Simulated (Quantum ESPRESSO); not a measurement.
# Angle-resolved view of trilayer ABC graphene, part 4 of 7

Wanted: the bands by layer, the work function or ionisation potential, and valence spectra of trilayer ABC graphene.

From the literature, measured:
- Work function, 3 ML region: 4.45 eV (threshold X-PEEM, erfc fit, Schottky corrected; furnace (CCS) grown on 6H-SiC(000-1), 3 ML region; local micron-scale region on SiC; graphene electron-doped by interface charge transfer; Schottky-corrected threshold). “Microscopic correlation between chemical and electronic states in epitaxial graphene on SiC(000-1)”, 2011, arxiv:1104.1359.

Quantum ESPRESSO 7.5; DFT, PBEsol, plane waves, ultrasoft GBRV pseudopotentials, scalar-relativistic.

So far, work function, upper face (eV): step 5 (planar potential and vacuum level) 4.34. Also gap on the k-mesh (eV): step 2 (the crystal that the slab is cut from) 0.765.

## Step 6: Bands by layer

The bands are solved at chosen points on the fixed potential, and their plane-wave coefficients give each state's share by layer.

bands.in reads:

```
&control
  calculation = 'bands'
  prefix = 'pes'
  outdir = './tmp'
  pseudo_dir = './pp'
  verbosity = 'high'
/
&system
  ibrav = 0
  nat = 6
  ntyp = 1
  ecutwfc = 40.0
  ecutrho = 200.0
  occupations = 'smearing'
  nbnd = 20
  smearing = 'fd'
  degauss = 0.00367
/
&electrons
  conv_thr = 6e-09
  mixing_beta = 0.3
  electron_maxstep = 120
  mixing_mode = 'local-TF'
  diago_full_acc = .true.
/
ATOMIC_SPECIES
C 12.0110 c_pbesol_v1.2.uspp.F.UPF
CELL_PARAMETERS angstrom
 2.456057480 0.000000000 0.000000000
 -1.228028740 2.127007180 0.000000000
 0.000000000 0.000000000 21.747576000
ATOMIC_POSITIONS crystal
C 0.000000000 0.000000000 0.653904770
C 0.333333330 0.666666670 0.653880400
C 0.333333330 0.666666670 0.500026090
C 0.666666670 0.333333330 0.499973910
C 0.666666670 0.333333330 0.346119600
C 0.000000000 0.000000000 0.346095230
K_POINTS crystal
48
 0.33333333 0.33333333 0.00000000 1
 0.31666667 0.31666667 0.00000000 1
 0.30000000 0.30000000 0.00000000 1
 0.28333333 0.28333333 0.00000000 1
 0.26666667 0.26666667 0.00000000 1
 0.25000000 0.25000000 0.00000000 1
 ! [... 40 more points ...]
 0.36666667 0.26666667 0.00000000 1
 0.35000000 0.30000000 0.00000000 1
```

On the command line:

```bash
$ OMP_NUM_THREADS=1 mpirun -n 8 pw.x -nk 8 -in bands.in > bands.out
```

Output:

```text
[banner, memory and clock lines left out]
Program PWSCF v.7.5 starts

          URL

     Atomic positions and unit cell read from directory:
     ./tmp/pes.save/

     Message from routine setup:
     using ibrav=0 with symmetry is DISCOURAGED, use correct ibrav instead

     G-vector sticks info

     bravais-lattice index     =            0
     lattice parameter (alat)  =       4.6413  a.u.
     unit-cell volume          =     766.6814 (a.u.)^3
     number of atoms/cell      =            6
     number of atomic types    =            1
     number of electrons       =        24.00
     number of Kohn-Sham states=           20
     kinetic-energy cutoff     =      40.0000  Ry
     charge density cutoff     =     200.0000  Ry
     Exchange-correlation= SLA  PW   PSX  PSC
                           (   1   4  10   8   0   0   0)

     celldm(1)=   4.641276  celldm(2)=   0.000000  celldm(3)=   0.000000
     celldm(4)=   0.000000  celldm(5)=   0.000000  celldm(6)=   0.000000

     crystal axes: (cart. coord. in units of alat)
               a(1) = (   1.000000   0.000000   0.000000 )
               a(2) = (  -0.500000   0.866025   0.000000 )
               a(3) = (   0.000000   0.000000   8.854669 )

     reciprocal axes: (cart. coord. in units 2 pi/alat)
               b(1) = (  1.000000  0.577351 -0.000000 )
               b(2) = (  0.000000  1.154701  0.000000 )
               b(3) = (  0.000000 -0.000000  0.112935 )

     PseudoPot. # 1 for C  read from file:
     ./pp/c_pbesol_v1.2.uspp.F.UPF
     Pseudo is Ultrasoft + core correction, Zval =  4.0
     Generated by new atomic code, or converted to UPF format
     Using radial grid of  721 points,  4 beta functions with:
                l(1) =   0
                l(2) =   0
                l(3) =   1
                l(4) =   1
     Q(r) pseudized with  8 coefficients,  rinner =    1.100   1.100   1.100

     atomic species   valence    mass     pseudopotential
     C                 4.00    12.01100     C ( 1.00)

     12 Sym. Ops., with inversion, found

                                    s                        frac. trans.

      isym =  1     identity

 cryst.   s( 1) = (     1          0          0      )
                  (     0          1          0      )
                  (     0          0          1      )

 cart.    s( 1) = (  1.0000000 -0.0000000  0.0000000 )
                  (  0.0000000  1.0000000  0.0000000 )
                  (  0.0000000  0.0000000  1.0000000 )

      isym =  2     180 deg rotation - cart. axis [1,0,0]

 cryst.   s( 2) = (     1          0          0      )
                  (    -1         -1          0      )
                  (     0          0         -1      )

 cart.    s( 2) = (  1.0000000  0.0000000  0.0000000 )
                  (  0.0000000 -1.0000000  0.0000000 )
                  (  0.0000000  0.0000000 -1.0000000 )

      isym =  3     120 deg rotation - cryst. axis [0,0,1]

 cryst.   s( 3) = (     0          1          0      )
                  (    -1         -1          0      )
                  (     0          0          1      )

 cart.    s( 3) = ( -0.5000000 -0.8660258  0.0000000 )
                  (  0.8660250 -0.5000000  0.0000000 )
                  (  0.0000000  0.0000000  1.0000000 )

      isym =  4     120 deg rotation - cryst. axis [0,0,-1]

 cryst.   s( 4) = (    -1         -1          0      )
                  (     1          0          0      )
                  (     0          0          1      )

 cart.    s( 4) = ( -0.5000000  0.8660258  0.0000000 )
                  ( -0.8660250 -0.5000000  0.0000000 )
                  (  0.0000000  0.0000000  1.0000000 )

      isym =  5     180 deg rotation - cryst. axis [0,1,0]

 cryst.   s( 5) = (    -1         -1          0      )
[...]
cart.    s( 5) = ( -0.5000000 -0.8660258  0.0000000 )
[...]
isym =  6     180 deg rotation - cryst. axis [1,1,0]

 cryst.   s( 6) = (     0          1          0      )
[...]
cart.    s( 6) = ( -0.5000000  0.8660258  0.0000000 )
[...]
isym =  7     inversion

 cryst.   s( 7) = (    -1          0          0      )
[...]
cart.    s( 7) = ( -1.0000000  0.0000000  0.0000000 )
[...]
isym =  8     inv. 180 deg rotation - cart. axis [1,0,0]

 cryst.   s( 8) = (    -1          0          0      )
[...]
cart.    s( 8) = ( -1.0000000 -0.0000000  0.0000000 )
[...]
isym =  9     inv. 120 deg rotation - cryst. axis [0,0,1]

 cryst.   s( 9) = (     0         -1          0      )
[...]
cart.    s( 9) = (  0.5000000  0.8660258  0.0000000 )
[...]
isym = 10     inv. 120 deg rotation - cryst. axis [0,0,-1]

 cryst.   s(10) = (     1          1          0      )
[...]
cart.    s(10) = (  0.5000000 -0.8660258  0.0000000 )
[...]
isym = 11     inv. 180 deg rotation - cryst. axis [0,1,0]

 cryst.   s(11) = (     1          1          0      )
                  (     0         -1          0      )
                  (     0          0          1      )

 cart.    s(11) = (  0.5000000  0.8660258  0.0000000 )
                  (  0.8660250 -0.5000000  0.0000000 )
                  (  0.0000000  0.0000000  1.0000000 )

      isym = 12     inv. 180 deg rotation - cryst. axis [1,1,0]

 cryst.   s(12) = (     0         -1          0      )
                  (    -1          0          0      )
                  (     0          0          1      )

 cart.    s(12) = (  0.5000000 -0.8660258  0.0000000 )
                  ( -0.8660250 -0.5000000  0.0000000 )
                  (  0.0000000  0.0000000  1.0000000 )

   Cartesian axes

     site n.     atom                  positions (alat units)
         1        C      tau(   1) = (   0.0000000   0.0000000   5.7901103  )
         2        C      tau(   2) = (  -0.0000000   0.5773500   5.7898945  )
         3        C      tau(   3) = (  -0.0000000   0.5773500   4.4275655  )
         4        C      tau(   4) = (   0.5000000   0.2886750   4.4271035  )
         5        C      tau(   5) = (   0.5000000   0.2886750   3.0647745  )
         6        C      tau(   6) = (   0.0000000   0.0000000   3.0645587  )

   Crystallographic axes

     site n.     atom                  positions (cryst. coord.)
         1        C      tau(   1) = (  0.0000000  0.0000000  0.6539048  )
         2        C      tau(   2) = (  0.3333333  0.6666667  0.6538804  )
         3        C      tau(   3) = (  0.3333333  0.6666667  0.5000261  )
         4        C      tau(   4) = (  0.6666667  0.3333333  0.4999739  )
[...]
k(    3) = (   0.3000000   0.5196155   0.0000000), wk =   0.0416667
        k(    4) = (   0.2833333   0.4907480   0.0000000), wk =   0.0416667
        k(    5) = (   0.2666667   0.4618804   0.0000000), wk =   0.0416667
        k(    6) = (   0.2500000   0.4330129   0.0000000), wk =   0.0416667
        k(    7) = (   0.2333333   0.4041454   0.0000000), wk =   0.0416667
        k(    8) = (   0.2166667   0.3752779   0.0000000), wk =   0.0416667
        k(    9) = (   0.2000000   0.3464103   0.0000000), wk =   0.0416667
        k(   10) = (   0.1833333   0.3175428   0.0000000), wk =   0.0416667
        k(   11) = (   0.1666667   0.2886753   0.0000000), wk =   0.0416667
        k(   12) = (   0.1500000   0.2598077   0.0000000), wk =   0.0416667
        k(   13) = (   0.1333333   0.2309402   0.0000000), wk =   0.0416667
        k(   14) = (   0.1166667   0.2020727   0.0000000), wk =   0.0416667
        k(   15) = (   0.1000000   0.1732052   0.0000000), wk =   0.0416667
        k(   16) = (   0.0833333   0.1443376   0.0000000), wk =   0.0416667
[...]
cryst. coord.
[...]
k(   41) = (   0.4666667   0.0666667   0.0000000), wk =   0.0416667
        k(   42) = (   0.4500000   0.1000000   0.0000000), wk =   0.0416667
        k(   43) = (   0.4333333   0.1333333   0.0000000), wk =   0.0416667
        k(   44) = (   0.4166667   0.1666667   0.0000000), wk =   0.0416667
        k(   45) = (   0.4000000   0.2000000   0.0000000), wk =   0.0416667
        k(   46) = (   0.3833333   0.2333333   0.0000000), wk =   0.0416667
        k(   47) = (   0.3666667   0.2666667   0.0000000), wk =   0.0416667
        k(   48) = (   0.3500000   0.3000000   0.0000000), wk =   0.0416667

     Dense  grid:    36713 G-vectors     FFT dimensions: (  24,  24, 192)

     Smooth grid:    26313 G-vectors     FFT dimensions: (  20,  20, 180)

     Dynamical RAM for                 wfc:       1.00 MB

     Dynamical RAM for     wfc (w. buffer):       1.00 MB

     Dynamical RAM for           str. fact:       0.56 MB

     Dynamical RAM for           local pot:       0.00 MB

     Dynamical RAM for          nlocal pot:       2.40 MB

     Dynamical RAM for                qrad:       0.32 MB

     Dynamical RAM for          rho,v,vnew:       4.21 MB

     Dynamical RAM for           G-vectors:       2.30 MB

     Dynamical RAM for          h,s,v(r/c):       0.07 MB

     Dynamical RAM for          <psi|beta>:       0.01 MB

     Dynamical RAM for                 psi:       2.00 MB

     Dynamical RAM for                hpsi:       2.00 MB

     Dynamical RAM for                spsi:       2.00 MB

     Dynamical RAM for      wfcinit/wfcrot:       2.01 MB

     Dynamical RAM for           addusdens:       3.92 MB

     The potential is recalculated from file :
     ./tmp/pes.save/charge-density

     negative rho (up, down):  1.279E-04 0.000E+00
     Starting wfcs are   24 randomized atomic wfcs

     Band Structure Calculation
     Davidson diagonalization with overlap

     Computing kpt #:     1  of     6 on this pool

     Computing kpt #:     2  of     6 on this pool

     Computing kpt #:     3  of     6 on this pool

     Computing kpt #:     4  of     6 on this pool

     Computing kpt #:     5  of     6 on this pool

     Computing kpt #:     6  of     6 on this pool

     ethr =  2.50E-11,  avg # of iterations = 70.7

     End of band structure calculation

          k = 0.3333 0.5774 0.0000 (  3213 PWs)   bands (ev):

   -11.6704 -11.6703 -11.6195 -11.6182 -11.5717 -11.5717  -9.7418  -9.7418
    -9.7410   0.5727   0.5727   0.9113   0.9298   1.2675   1.2675  11.2689
    11.3602  11.3602  13.6009  13.6454

          k = 0.3167 0.5485 0.0000 (  3223 PWs)   bands (ev):

   -12.1082 -12.0540 -11.9988 -11.3033 -11.2700 -11.2363  -9.6331  -9.6182
    -9.6041   0.0868   0.3850   0.7103   1.1956   1.4574   1.6680  11.3089
    11.3823  11.4300  13.2262  13.6940

          k = 0.3000 0.5196 0.0000 (  3237 PWs)   bands (ev):

   -12.6629 -12.5980 -12.5321 -10.9201 -10.8884 -10.8556  -9.3538  -9.3331
    -9.3139  -0.5066  -0.1287   0.2608   1.7114   1.9554   2.1834  11.4031
    11.4548  11.5783  12.5864  13.5272

          k = 0.2833 0.4907 0.0000 (  3243 PWs)   bands (ev):

   -13.2460 -13.1745 -13.1017 -10.5049 -10.4747 -10.4432  -8.9858  -8.9635
    -8.9427  -1.1262  -0.6929  -0.2435   2.2824   2.5172   2.7459  11.4329
    11.4940  11.7540  11.8610  12.9554

          k = 0.2667 0.4619 0.0000 (  3243 PWs)   bands (ev):

   -13.8262 -13.7495 -13.6716 -10.0587 -10.0300  -9.9999  -8.5640  -8.5416
    -8.5207  -1.7529  -1.2754  -0.7741   2.8951   3.1227   3.3479  11.0423
    11.1325  11.4618  11.9037  12.4004

          k = 0.2500 0.4330 0.0000 (  3265 PWs)   bands (ev):

   -14.3891 -14.3082 -14.2259  -9.5826  -9.5554  -9.5269  -8.1044  -8.0828
    -8.0624  -2.3736  -1.8601  -1.3147   3.5449   3.7657   3.9852  10.2959
    10.5306  11.0893  11.7306  11.9369

          k = 0.2333 0.4041 0.0000 (  3289 PWs)   bands (ev):

   -14.9274 -14.8427 -14.7565  -9.0777  -9.0520  -9.0250  -7.6162  -7.5958
    -7.5763  -2.9784  -2.4352  -1.8527   4.2277   4.4416   4.6540   9.5687
     9.8495  10.4858  11.1654  11.6507

          k = 0.2167 0.3753 0.0000 (  3291 PWs)   bands (ev):

   -15.4366 -15.3484 -15.2587  -8.5455  -8.5214  -8.4960  -7.1065  -7.0874
    -7.0690  -3.5598  -2.9919  -2.3781   4.9396   5.1460   5.3501   8.8782
     9.1743   9.8231  10.6118  11.1009

          k = 0.2000 0.3464 0.0000 (  3287 PWs)   bands (ev):

[...]
8.5312   9.1794  10.0610  10.5005

          k = 0.1833 0.3175 0.0000 (  3285 PWs)   bands (ev):

[...]
7.9305   8.5760   9.5294   9.9192

          k = 0.1667 0.2887 0.0000 (  3275 PWs)   bands (ev):

[...]
7.5451   8.0201   9.0296   9.3765

          k = 0.1500 0.2598 0.0000 (  3283 PWs)   bands (ev):

[...]
8.1290   8.2842   8.5707   8.8798

          k = 0.1333 0.2309 0.0000 (  3289 PWs)   bands (ev):

[...]
8.4318   8.7111   8.8739   9.0137

          k = 0.1167 0.2021 0.0000 (  3287 PWs)   bands (ev):

[...]
8.0355   9.4324   9.5935   9.6811

          k = 0.1000 0.1732 0.0000 (  3285 PWs)   bands (ev):

[...]
7.6910   9.6947   9.6999   9.8603

          k = 0.0833 0.1443 0.0000 (  3299 PWs)   bands (ev):

[...]
7.3991   9.4838   9.5020   9.6823

[...]
k = 0.4667 0.3464 0.0000 (  3266 PWs)   bands (ev):

[...]
8.8815   9.0343  12.2453  12.2526

          k = 0.4500 0.3753 0.0000 (  3272 PWs)   bands (ev):

[...]
9.4300   9.5924  12.3336  12.3420

          k = 0.4333 0.4041 0.0000 (  3252 PWs)   bands (ev):

[...]
10.1361  10.3175  12.3891  12.4662

          k = 0.4167 0.4330 0.0000 (  3242 PWs)   bands (ev):

[...]
10.9440  11.1651  12.2733  12.5466

          k = 0.4000 0.4619 0.0000 (  3254 PWs)   bands (ev):

   -12.7337 -12.6963 -12.6557 -11.8092 -11.7805 -11.7574  -7.9830  -7.9453
    -7.9062  -0.8746  -0.6393  -0.3626   2.1584   2.2929   2.3120  11.5437
    11.6765  12.0256  12.0522  12.3681

          k = 0.3833 0.4907 0.0000 (  3232 PWs)   bands (ev):

   -12.5143 -12.4777 -12.4380 -11.6307 -11.6064 -11.5875  -8.6084  -8.5693
    -8.5288  -0.5632  -0.3324  -0.0563   1.9976   2.0486   2.0798  11.6486
    11.7870  11.8210  12.5743  12.9051

          k = 0.3667 0.5196 0.0000 (  3224 PWs)   bands (ev):

   -12.2615 -12.2260 -12.1872 -11.4734 -11.4579 -11.4480  -9.1826  -9.1470
    -9.1098  -0.2073   0.0157   0.2927   1.6553   1.7970   1.8253  11.4429
    11.5675  11.5845  13.2217  13.2970

          k = 0.3500 0.5485 0.0000 (  3226 PWs)   bands (ev):

   -11.9759 -11.9419 -11.9037 -11.4282 -11.4180 -11.4141  -9.6051  -9.5835
    -9.5600   0.1879   0.3905   0.6737   1.2270   1.4562   1.5550  11.3118
    11.4034  11.4251  13.4689  13.5026

     XML data file, pseudopotentials, collected wavefunctions

                                        0.00s GPU  (     455 calls)
```

The job ended after 6.5 s (8 MPI ranks of Arm Neoverse V2, shared host).

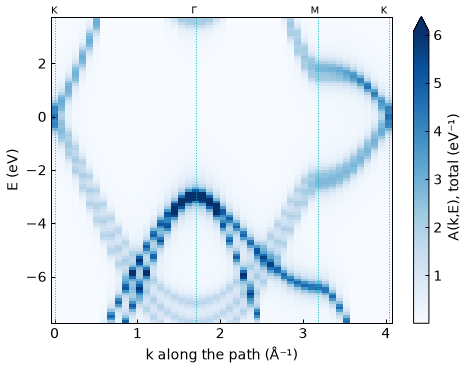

A(k,E), total over k along the path and E. Zero: Fermi level.

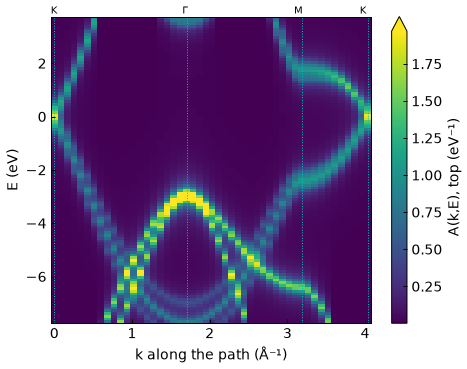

A(k,E), top over k along the path and E. Zero: Fermi level.

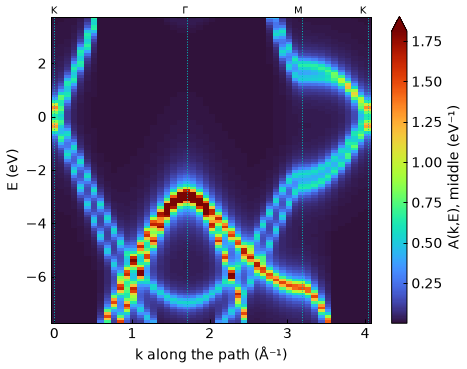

A(k,E), middle over k along the path and E. Zero: Fermi level.

Peaks of A(k,E) at the labelled points: for each region the eleven nearest the zero at most, each over 6 % of that point's highest, and the highest may be left out; weight and spread sum the levels within three half widths or 0.3 eV, so near peaks share levels. Peaks of the spectral function:

```csv
point,weight on,E (eV),A (1/eV),weight near the peak,rms spread of levels (eV)
K,total,-0.32,4.281,4,0.174
K,total,0,4.761,6,0.284
K,total,0.32,4.283,4,0.174
K,top,0,1.978,2.01,0.247
K,middle,-0.34,1.319,0.771,0.02
K,middle,0.34,1.336,0.782,0.02
Γ,total,-6.98,1.722,1,0
Γ,total,-2.98,9.538,6,0.005
Γ,total,3.54,2.183,2,0.141
Γ,top,-6.98,0.473,0.259,0
Γ,top,-2.98,3.181,2,0.005
Γ,middle,-6.98,0.544,0.337,0
Γ,middle,-2.98,3.077,1.938,0.006
M,total,-6.4,4.75,3,0.017
M,total,-2.44,2.795,3,0.214
M,total,1.46,2.295,3,0.219
M,total,1.78,2.85,3,0.219
M,top,-6.4,1.586,1,0.014
M,top,-2.42,1.085,1.002,0.188
M,top,1.76,1.084,1.003,0.195
M,middle,-6.4,1.518,0.962,0.02
M,middle,-2.66,0.648,0.675,0.26
M,middle,-2.16,0.573,0.675,0.26
M,middle,1.42,0.516,0.655,0.26
M,middle,1.94,0.655,0.655,0.26
```

States with weight above 0.08 nearest the zero at K of the zone, within the window kept, -8.0 to 3.9 eV (levels that the program groups as degenerate share a row):

```csv
E (eV),"weight, total","weight, top","weight, middle"
-0.35,2.00,0.50,0.77
-0.01,1.00,0.49,0.00
0.01,1.00,0.50,0.00
0.35,2.00,0.52,0.78
```

States with weight above 0.08 nearest the zero at Γ of the zone, within the window kept, -8.0 to 3.9 eV (levels that the program groups as degenerate share a row):

```csv
E (eV),"weight, total","weight, top","weight, middle"
-7.73,1.00,0.49,0.00
-6.98,1.00,0.26,0.34
-2.98,2.00,0.56,0.86
-2.97,2.00,1.00,0.00
-2.97,2.00,0.44,1.08
3.50,1.00,0.35,0.01
3.78,1.00,0.40,0.01
```

States with weight above 0.08 nearest the zero at M of the zone, within the window kept, -8.0 to 3.9 eV (levels that the program groups as degenerate share a row):

```csv
E (eV),"weight, total","weight, top","weight, middle"
-6.43,1.00,0.26,0.47
-6.41,1.00,0.50,0.00
-6.39,1.00,0.24,0.50
-2.67,1.00,0.23,0.36
-2.42,1.00,0.49,0.01
-2.14,1.00,0.28,0.31
1.41,1.00,0.28,0.27
1.74,1.00,0.49,0.02
1.95,1.00,0.23,0.37
```

(Part 4 of 7 ends here.)

[Logs are printed without paths, hosts, clocks, repeated set-up lines and the standing remarks that a program may print on its own settings, such as how far it seeks lower states.]

[Hosts, paths, dates, database ids (printed as entryN), source tags and the programs' standing remarks are cut or masked in the printed files.]

[Maps of the electrostatic potential energy from the unnamed code leave out the sawtooth potential of an applied field or a dipole correction, so their vacuum need not be flat; work functions include it.]
